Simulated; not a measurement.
# Phonon dispersion of AlP

AlP, cubic, space group F4̄3m (No. 216), a = 5.505 Å. The plot shows phonons computed with PBE in Quantum ESPRESSO and phonopy from the forces in 3 × 3 × 3 supercells with displaced atoms (a plane-wave cutoff of 544 eV and 6 × 6 × 6 k-points for the unit cell), at the computed lattice constants. Acoustic and optical branches have colours of their own.

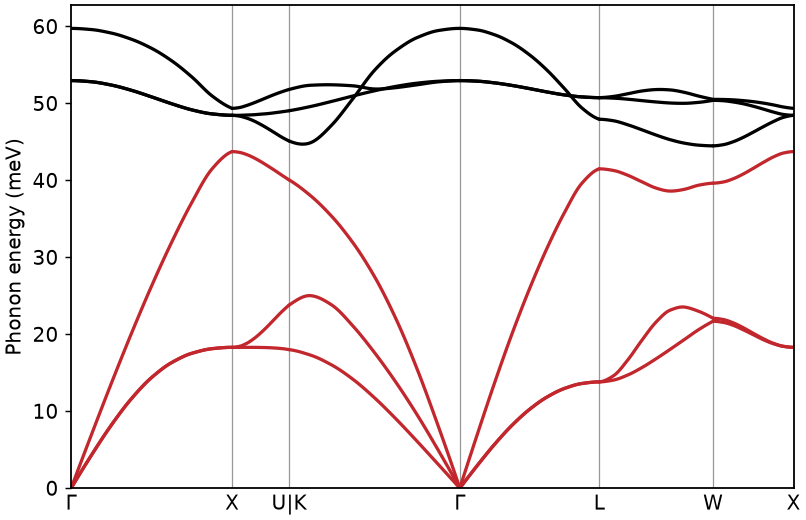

Six branches are drawn, three for each of the two atoms of the primitive cell. The highest frequency on these lines is 59.7 meV, at Γ. Along Γ–X, for example, the two lowest branches coincide: they are the transverse acoustic pair, which reaches 18.3 meV at X. The slopes of the acoustic branches next to Γ give speeds of sound towards X of 4.5 km/s for the two transverse waves and 7.3 km/s for the longitudinal one. The LO–TO splitting is included. It puts the highest mode at Γ, approached from X, at 59.7 meV; without it all modes there would lie at 53.0 meV or below.

Wall times in the study that this comes from, which may hold more runs than are used here (PBE, AlP, cutoff 40 Ry), on shared hosts:

| program | run | atoms | k-mesh | supercell | hardware | runs | wall time |
| --- | --- | --- | --- | --- | --- | --- | --- |
| Quantum ESPRESSO's pw.x | SCF | 2 | 6×6×6 | – | 8 MPI ranks of Arm Neoverse V2 | 1 | 1.4 s |
| Quantum ESPRESSO's pw.x | cell relaxation | 2 | 8×8×8 | – | 8 MPI ranks of Arm Neoverse V2 | 1 | 5.3 s |
| Quantum ESPRESSO's pw.x | SCF | 2 | 8×8×8 | – | 8 MPI ranks of Arm Neoverse V2 | 1 | 1.9 s |
| Quantum ESPRESSO's ph.x | phonons by linear response | 2 | 8×8×8 | – | 8 MPI ranks of Arm Neoverse V2 | 1 | 16 s |
| Quantum ESPRESSO's pw.x | SCF | 54 in the unit cell | 2×2×2 | 3×3×3 | 4 MPI ranks of Arm Neoverse V2 | 2 | 9.9 to 11 min each |

Each time is that of one step. Some steps read the files of earlier runs, which need not all be listed here.

[This study's Quantum ESPRESSO runs used version 7.5.]
